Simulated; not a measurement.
**Molecular dynamics of BSi₂H₄OF (part 1 of 3)**

The run: molecular dynamics of BSi₂H₄OF, SMILES F[Si]1([SiH3])BO1. Method and program: RKS BLYP-d3bj/def2-SVP.

The geometry comes from this level: PBE0-D4/def2-TZVP. Figures and captions count atoms from 1; the log counts them from 0 in places.

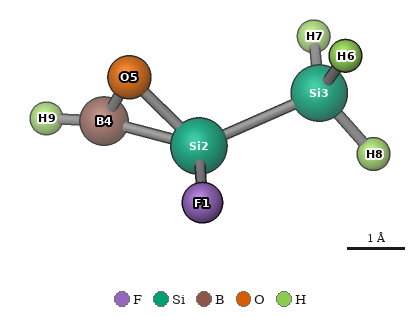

**Figure 1.** The structure as given in the input (ball-and-stick view, seen at a tilt; atoms are numbered from 1 in the order of the input). Bond lengths as drawn: B–H 1.19 Å, B–O 1.35 Å, B–Si 1.89 Å, F–Si 1.60 Å, H–Si 1.49 Å, O–Si 1.74 Å and Si–Si 2.33 Å.

Key numbers:

| quantity | value |
| --- | --- |
| outcome | finished |
| mean temperature over the second half | 295 K |
| trajectory | 50 steps, 25 fs |
| ensemble | nvt_nose_hoover |
| temperature in the input | 500 K |
| time step | 0.5 fs |
| potential energy (last step) | −21251.9646 eV |
| mean-field energy (last step) | −21251.5550 eV |
| dispersion energy (last step) | −0.4096 eV |
| SCF solution under orbital rotations (last step) | stable |
| largest force (length of the vector) (last step) | 1.656 eV/Å |
| dipole moment (last step) | 1.60 D |
| hardware | 4 threads of Intel Xeon @ 2.50GHz, 15 GiB of memory available, shared host |
| wall time | 43 s (CPU time 2.6 min) |
| peak memory | 0.42 GiB |

Remarks:

So short a trajectory is not equilibrated. The temperature stays far from the 500 K of the thermostat over the second half: the run isn't equilibrated.

The input:
```yaml
crystal:
  periodic: [false, false, false]
  atoms:
    - {symbol: F, position_ang: [-2.043149, 0.848209, 0.099083]}
    - {symbol: Si, position_ang: [-0.678924, 0.163491, -0.383779]}
    - {symbol: Si, position_ang: [0.479686, -0.574385, 1.503552]}
    - {symbol: B, position_ang: [-0.139145, 0.295986, -2.194960]}
    - {symbol: O, position_ang: [0.260585, 1.262669, -1.343059]}
    - {symbol: H, position_ang: [0.688884, 0.549039, 2.453180]}
    - {symbol: H, position_ang: [1.786750, -1.112385, 1.047981]}
    - {symbol: H, position_ang: [-0.301697, -1.650069, 2.165336]}
    - {symbol: H, position_ang: [0.035610, 0.171045, -3.364534]}
basis:
  gaussian: {orbitals: def2-SVP}
hamiltonian: {xc: {name: BLYP}, dispersion: d3bj}
md: {timestep: 0.5 fs, n_steps: 50, ensemble: nvt_nose_hoover, temperature: 500, initial_velocities: maxwell_boltzmann, seed: 860}
```

Command:
```bash
dft run in.yaml --threads 4 --pin off --events-out ev --progress --plain --max-ram 10444MiB
```

Log:
```
Functional definition: BLYP
  name "BLYP"
  cite "Becke, Phys. Rev. A 38, 3098 (1988) doi:10.1103/PhysRevA.38.3098"
  cite "Lee, Yang & Parr, Phys. Rev. B 37, 785 (1988) doi:10.1103/PhysRevB.37.785"
  parameter beta = 0.0042
  parameter a = 0.04918
  parameter b = 0.132
  parameter c = 0.2533
  parameter d = 0.349
  exchange = b88_x(beta = beta)
  correlation = lyp_c(a = a, b = b, c = c, d = d)
1069 factors; their error is unknown
mean field evaluation 1: about -21244.2823 eV, gradient 6.1e1 eV
mean field evaluation 2: about -21185.1547 eV, gradient 1.7e2 eV
mean field evaluation 4: about -21251.1455 eV, gradient 2.1e1 eV
mean field evaluation 8: about -21251.8359 eV, gradient 1.3e-1 eV
mean field evaluation 16: about -21251.7559 eV, gradient 2.8e-4 eV
mean field -21251.75592929 eV, -780.9876254440 hartree, gradient 2.4e-6 eV, S^2 0.000000; 0 other end points of the search recorded, 0 dependent functions left out
the calculation of the forces begins
reference -21251.75628134 eV, -780.9876383813 hartree; 27, 27 occupied and 71, 71 virtual orbitals, 1069 factors
md step     0: t =     0.00 fs  T =   500.0 K  F+E_penalty+E_count = -21252.17485723 eV  E_kin = 0.452410 eV  conserved = -21251.72244723 eV  (29 SCF iters)
these checks for a lower state are left out or cut short: starts, cluster_reference, orbital_swaps, neighbouring_geometries, increment
1069 factors; their error is unknown
mean field -21251.73874906 eV, -780.9869940819 hartree, gradient 1.8e-5 eV, S^2 0.000000; 0 other end points of the search recorded, 0 dependent functions left out
the calculation of the forces begins
reference -21251.73910021 eV, -780.9870069867 hartree; 27, 27 occupied and 71, 71 virtual orbitals, 1069 factors
md step     1: t =     0.50 fs  T =   481.5 K  F+E_penalty+E_count = -21252.15793937 eV  E_kin = 0.435679 eV  conserved = -21251.72226015 eV  (30 SCF iters, 3 dispersion substeps)
[... from here on the SCF iterations and repeated set-up lines of each step are left out, up to the last step ...]
md step     2: t =     1.00 fs  T =   453.4 K  F+E_penalty+E_count = -21252.13218196 eV  E_kin = 0.410251 eV  conserved = -21251.72193183 eV  (30 SCF iters, 3 dispersion substeps)
md step     3: t =     1.50 fs  T =   421.4 K  F+E_penalty+E_count = -21252.10286770 eV  E_kin = 0.381336 eV  conserved = -21251.72153536 eV  (30 SCF iters, 3 dispersion substeps)
md step     4: t =     2.00 fs  T =   392.4 K  F+E_penalty+E_count = -21252.07626589 eV  E_kin = 0.355094 eV  conserved = -21251.72118139 eV  (31 SCF iters, 3 dispersion substeps)
md step     5: t =     2.50 fs  T =   372.4 K  F+E_penalty+E_count = -21252.05792501 eV  E_kin = 0.336963 eV  conserved = -21251.72097972 eV  (30 SCF iters, 3 dispersion substeps)
md step     6: t =     3.00 fs  T =   364.8 K  F+E_penalty+E_count = -21252.05100096 eV  E_kin = 0.330039 eV  conserved = -21251.72099297 eV  (30 SCF iters, 3 dispersion substeps)
md step     7: t =     3.50 fs  T =   369.3 K  F+E_penalty+E_count = -21252.05530897 eV  E_kin = 0.334148 eV  conserved = -21251.72120860 eV  (30 SCF iters, 3 dispersion substeps)
md step     8: t =     4.00 fs  T =   382.4 K  F+E_penalty+E_count = -21252.06750704 eV  E_kin = 0.346029 eV  conserved = -21251.72154720 eV  (30 SCF iters, 3 dispersion substeps)
md step     9: t =     4.50 fs  T =   398.4 K  F+E_penalty+E_count = -21252.08229319 eV  E_kin = 0.360490 eV  conserved = -21251.72190000 eV  (30 SCF iters, 3 dispersion substeps)
md step    10: t =     5.00 fs  T =   411.2 K  F+E_penalty+E_count = -21252.09406831 eV  E_kin = 0.372025 eV  conserved = -21251.72217119 eV  (30 SCF iters, 3 dispersion substeps)
md step    11: t =     5.50 fs  T =   415.9 K  F+E_penalty+E_count = -21252.09842531 eV  E_kin = 0.376283 eV  conserved = -21251.72230562 eV  (30 SCF iters, 3 dispersion substeps)
md step    12: t =     6.00 fs  T =   410.0 K  F+E_penalty+E_count = -21252.09303928 eV  E_kin = 0.370947 eV  conserved = -21251.72229433 eV  (30 SCF iters, 3 dispersion substeps)
md step    13: t =     6.50 fs  T =   393.4 K  F+E_penalty+E_count = -21252.07785805 eV  E_kin = 0.355939 eV  conserved = -21251.72216233 eV  (30 SCF iters, 3 dispersion substeps)
md step    14: t =     7.00 fs  T =   368.1 K  F+E_penalty+E_count = -21252.05474548 eV  E_kin = 0.333079 eV  conserved = -21251.72195265 eV  (31 SCF iters, 3 dispersion substeps)
md step    15: t =     7.50 fs  T =   337.6 K  F+E_penalty+E_count = -21252.02682493 eV  E_kin = 0.305442 eV  conserved = -21251.72171278 eV  (30 SCF iters, 3 dispersion substeps)
md step    16: t =     8.00 fs  T =   305.7 K  F+E_penalty+E_count = -21251.99774782 eV  E_kin = 0.276639 eV  conserved = -21251.72148281 eV  (30 SCF iters, 3 dispersion substeps)
md step    17: t =     8.50 fs  T =   276.5 K  F+E_penalty+E_count = -21251.97104830 eV  E_kin = 0.250174 eV  conserved = -21251.72129463 eV  (31 SCF iters, 3 dispersion substeps)
md step    18: t =     9.00 fs  T =   253.0 K  F+E_penalty+E_count = -21251.94964259 eV  E_kin = 0.228942 eV  conserved = -21251.72116759 eV  (31 SCF iters, 3 dispersion substeps)
md step    19: t =     9.50 fs  T =   237.5 K  F+E_penalty+E_count = -21251.93550100 eV  E_kin = 0.214904 eV  conserved = -21251.72111246 eV  (30 SCF iters, 3 dispersion substeps)
md step    20: t =    10.00 fs  T =   230.9 K  F+E_penalty+E_count = -21251.92947021 eV  E_kin = 0.208906 eV  conserved = -21251.72113141 eV  (30 SCF iters, 3 dispersion substeps)
md step    21: t =    10.50 fs  T =   232.8 K  F+E_penalty+E_count = -21251.93123707 eV  E_kin = 0.210643 eV  conserved = -21251.72121894 eV  (30 SCF iters, 3 dispersion substeps)
md step    22: t =    11.00 fs  T =   241.8 K  F+E_penalty+E_count = -21251.93942570 eV  E_kin = 0.218754 eV  conserved = -21251.72136064 eV  (30 SCF iters, 3 dispersion substeps)
md step    23: t =    11.50 fs  T =   255.4 K  F+E_penalty+E_count = -21251.95183594 eV  E_kin = 0.231065 eV  conserved = -21251.72153321 eV  (30 SCF iters, 3 dispersion substeps)
md step    24: t =    12.00 fs  T =   270.7 K  F+E_penalty+E_count = -21251.96582350 eV  E_kin = 0.244965 eV  conserved = -21251.72170437 eV  (30 SCF iters, 3 dispersion substeps)
md step    25: t =    12.50 fs  T =   285.0 K  F+E_penalty+E_count = -21251.97880528 eV  E_kin = 0.257908 eV  conserved = -21251.72183787 eV  (31 SCF iters, 3 dispersion substeps)
md step    26: t =    13.00 fs  T =   296.1 K  F+E_penalty+E_count = -21251.98881656 eV  E_kin = 0.267957 eV  conserved = -21251.72190355 eV  (30 SCF iters, 3 dispersion substeps)
md step    27: t =    13.50 fs  T =   303.1 K  F+E_penalty+E_count = -21251.99497388 eV  E_kin = 0.274244 eV  conserved = -21251.72188666 eV  (30 SCF iters, 3 dispersion substeps)
md step    28: t =    14.00 fs  T =   306.3 K  F+E_penalty+E_count = -21251.99766500 eV  E_kin = 0.277139 eV  conserved = -21251.72180331 eV  (31 SCF iters, 3 dispersion substeps)
md step    29: t =    14.50 fs  T =   307.2 K  F+E_penalty+E_count = -21251.99829314 eV  E_kin = 0.278000 eV  conserved = -21251.72169727 eV  (30 SCF iters, 3 dispersion substeps)
md step    30: t =    15.00 fs  T =   307.8 K  F+E_penalty+E_count = -21251.99859471 eV  E_kin = 0.278505 eV  conserved = -21251.72162564 eV  (30 SCF iters, 3 dispersion substeps)
md step    31: t =    15.50 fs  T =   309.3 K  F+E_penalty+E_count = -21251.99977712 eV  E_kin = 0.279823 eV  conserved = -21251.72162793 eV  (30 SCF iters, 3 dispersion substeps)
md step    32: t =    16.00 fs  T =   311.7 K  F+E_penalty+E_count = -21252.00191800 eV  E_kin = 0.282033 eV  conserved = -21251.72170403 eV  (30 SCF iters, 3 dispersion substeps)
md step    33: t =    16.50 fs  T =   314.0 K  F+E_penalty+E_count = -21252.00397226 eV  E_kin = 0.284132 eV  conserved = -21251.72181051 eV  (30 SCF iters, 3 dispersion substeps)
md step    34: t =    17.00 fs  T =   314.6 K  F+E_penalty+E_count = -21252.00440849 eV  E_kin = 0.284649 eV  conserved = -21251.72188706 eV  (31 SCF iters, 3 dispersion substeps)
md step    35: t =    17.50 fs  T =   312.2 K  F+E_penalty+E_count = -21252.00210150 eV  E_kin = 0.282499 eV  conserved = -21251.72189152 eV  (31 SCF iters, 3 dispersion substeps)
md step    36: t =    18.00 fs  T =   306.8 K  F+E_penalty+E_count = -21251.99697086 eV  E_kin = 0.277605 eV  conserved = -21251.72182079 eV  (31 SCF iters, 3 dispersion substeps)
md step    37: t =    18.50 fs  T =   299.5 K  F+E_penalty+E_count = -21251.99004413 eV  E_kin = 0.270958 eV  conserved = -21251.72170858 eV  (31 SCF iters, 3 dispersion substeps)
md step    38: t =    19.00 fs  T =   291.9 K  F+E_penalty+E_count = -21251.98297319 eV  E_kin = 0.264161 eV  conserved = -21251.72160343 eV  (31 SCF iters, 3 dispersion substeps)
md step    39: t =    19.50 fs  T =   286.0 K  F+E_penalty+E_count = -21251.97731780 eV  E_kin = 0.258737 eV  conserved = -21251.72154323 eV  (30 SCF iters, 3 dispersion substeps)
md step    40: t =    20.00 fs  T =   282.5 K  F+E_penalty+E_count = -21251.97397308 eV  E_kin = 0.255569 eV  conserved = -21251.72153940 eV  (31 SCF iters, 3 dispersion substeps)
md step    41: t =    20.50 fs  T =   281.5 K  F+E_penalty+E_count = -21251.97297722 eV  E_kin = 0.254713 eV  conserved = -21251.72157822 eV  (32 SCF iters, 3 dispersion substeps)
md step    42: t =    21.00 fs  T =   282.4 K  F+E_penalty+E_count = -21251.97369934 eV  E_kin = 0.255563 eV  conserved = -21251.72163351 eV  (32 SCF iters, 3 dispersion substeps)
md step    43: t =    21.50 fs  T =   284.3 K  F+E_penalty+E_count = -21251.97522802 eV  E_kin = 0.257235 eV  conserved = -21251.72168068 eV  (32 SCF iters, 3 dispersion substeps)
md step    44: t =    22.00 fs  T =   286.2 K  F+E_penalty+E_count = -21251.97673741 eV  E_kin = 0.258915 eV  conserved = -21251.72170771 eV  (31 SCF iters, 3 dispersion substeps)
md step    45: t =    22.50 fs  T =   287.4 K  F+E_penalty+E_count = -21251.97767493 eV  E_kin = 0.260047 eV  conserved = -21251.72171777 eV  (31 SCF iters, 3 dispersion substeps)
md step    46: t =    23.00 fs  T =   287.7 K  F+E_penalty+E_count = -21251.97773904 eV  E_kin = 0.260316 eV  conserved = -21251.72172280 eV  (31 SCF iters, 3 dispersion substeps)
md step    47: t =    23.50 fs  T =   286.8 K  F+E_penalty+E_count = -21251.97672541 eV  E_kin = 0.259508 eV  conserved = -21251.72173343 eV  (32 SCF iters, 3 dispersion substeps)
md step    48: t =    24.00 fs  T =   284.4 K  F+E_penalty+E_count = -21251.97437152 eV  E_kin = 0.257354 eV  conserved = -21251.72175386 eV  (32 SCF iters, 3 dispersion substeps)
md step    49: t =    24.50 fs  T =   280.2 K  F+E_penalty+E_count = -21251.97030997 eV  E_kin = 0.253494 eV  conserved = -21251.72177619 eV  (32 SCF iters, 3 dispersion substeps)
these checks for a lower state are left out or cut short: starts, cluster_reference, orbital_swaps, neighbouring_geometries, increment
1069 factors; their error is unknown
mean field -21251.55460346 eV, -780.9802268562 hartree, gradient 2.0e-5 eV, S^2 0.000000; 0 other end points of the search recorded, 0 dependent functions left out
the calculation of the forces begins
reference -21251.55496068 eV, -780.9802399838 hartree; 27, 27 occupied and 71, 71 virtual orbitals, 1069 factors
1069 factors; their error is unknown
mean field evaluation 416: about -21243.1425 eV, gradient 6.4e1 eV
mean field -21251.55460346 eV, -780.9802268562 hartree, gradient 2.0e-5 eV, S^2 0.000000; 1 other end points of the search recorded, 0 dependent functions left out
the calculation of the forces begins
reference -21251.55496068 eV, -780.9802399838 hartree; 27, 27 occupied and 71, 71 virtual orbitals, 1069 factors
md step    50: t =    25.00 fs  T =   273.7 K  F+E_penalty+E_count = -21251.96420427 eV  E_kin = 0.247611 eV  conserved = -21251.72177967 eV  (30 SCF iters, 3 dispersion substeps)
```

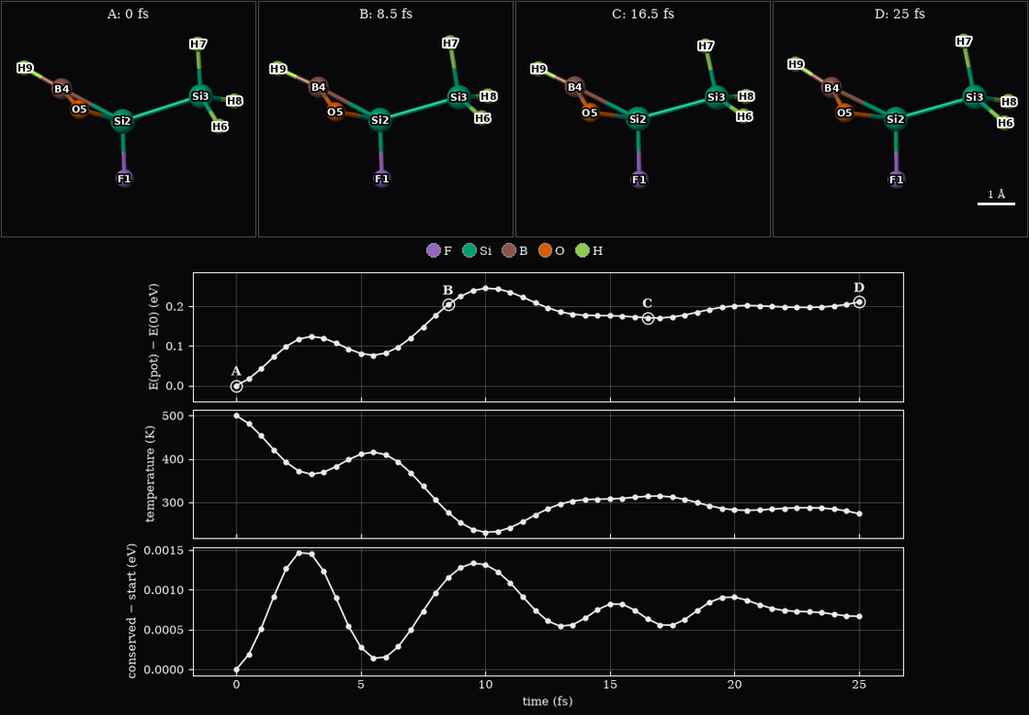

**Figure 2.** Frames of the molecular dynamics (ball-and-stick, seen at a tilt) above the curves, on which the letters mark them. The trajectory kept here has 51 frames over 25 fs. The temperature starts at 500 K, ranges from 231 to 500 K and averages 295 K over the second half. The potential energy ends 0.211 eV above its first value. The conserved quantity stays within 0.0015 eV. After an unweighted best fit of the last frame on the first, the root-mean-square displacement is 0.17 Å, and H6 has moved furthest (0.33 Å).

```
Total energy: -21251.96456149 eV, -780.9952925356 hartree
Atom 0 at    -2.023570     0.909135     0.126876 Å, force     0.391561    -0.501147    -0.270126 eV/Å
Atom 1 at    -0.662865     0.068409    -0.372981 Å, force    -0.849980     1.043885    -0.225114 eV/Å
Atom 2 at     0.467278    -0.583728     1.562613 Å, force     0.849763    -0.703314     0.352447 eV/Å
Atom 3 at    -0.058355     0.344781    -2.236598 Å, force    -0.376487    -1.121328    -0.868076 eV/Å
Atom 4 at     0.172813     1.368637    -1.478655 Å, force     0.457869     0.818649     1.364980 eV/Å
Atom 5 at     0.772603     0.329823     2.765911 Å, force     0.041038    -0.097310    -0.756792 eV/Å
Atom 6 at     1.723803    -1.221816     0.853397 Å, force    -0.632095     0.427999     0.763132 eV/Å
Atom 7 at    -0.344148    -1.701623     2.222817 Å, force     0.177531     0.222945    -0.422393 eV/Å
Atom 8 at     0.113275     0.107215    -3.411686 Å, force    -0.059199    -0.090379     0.061943 eV/Å
Dipole moment:     0.170010    -0.280503     0.056586 e Å
```

Trajectory as extended XYZ (Å, eV, eV/Å), 49 of the 51 frames kept, from step=0 to step=50:
```
9
Properties=species:S:1:pos:R:3:forces:R:3 step=0 time_fs=0.0 energy=-21252.17486 temperature=500.0
F    -2.0431    0.8482    0.0991   -1.3598   0.7190   0.5121
Si   -0.6789    0.1635   -0.3838    0.4045  -1.4973   0.3366
Si    0.4797   -0.5744    1.5036   -0.0218   0.0586  -0.0781
B    -0.1391    0.2960   -2.1950   -0.0319  -0.2453  -0.2156
O     0.2606    1.2627   -1.3431    0.7912   1.0836  -0.3890
H     0.6889    0.5490    2.4532    0.0511   0.1830   0.1798
H     1.7868   -1.1124    1.0480    0.2335  -0.0947  -0.0609
H    -0.3017   -1.6501    2.1653   -0.1264  -0.1786   0.1218
H     0.0356    0.1710   -3.3645    0.0597  -0.0283  -0.4067
9
Properties=species:S:1:pos:R:3:forces:R:3 step=1 time_fs=0.5 energy=-21252.15794 temperature=481.5
F    -2.0410    0.8491    0.0994   -1.3704   0.7126   0.5013
Si   -0.6781    0.1622   -0.3847    0.4156  -1.4765   0.3452
Si    0.4786   -0.5740    1.5054   -0.2298   0.1117  -0.1130
B    -0.1367    0.2944   -2.1977   -0.0953  -0.1368   0.2420
O     0.2571    1.2649   -1.3429    0.7777   1.0100  -0.4807
H     0.7095    0.5399    2.4529    0.0211   0.2502   0.2544
H     1.7688   -1.1042    1.0467    0.5109  -0.2213  -0.1674
H    -0.2996   -1.6582    2.1509   -0.1570  -0.1914   0.1720
H     0.0258    0.1702   -3.3549    0.1271  -0.0585  -0.7537
```
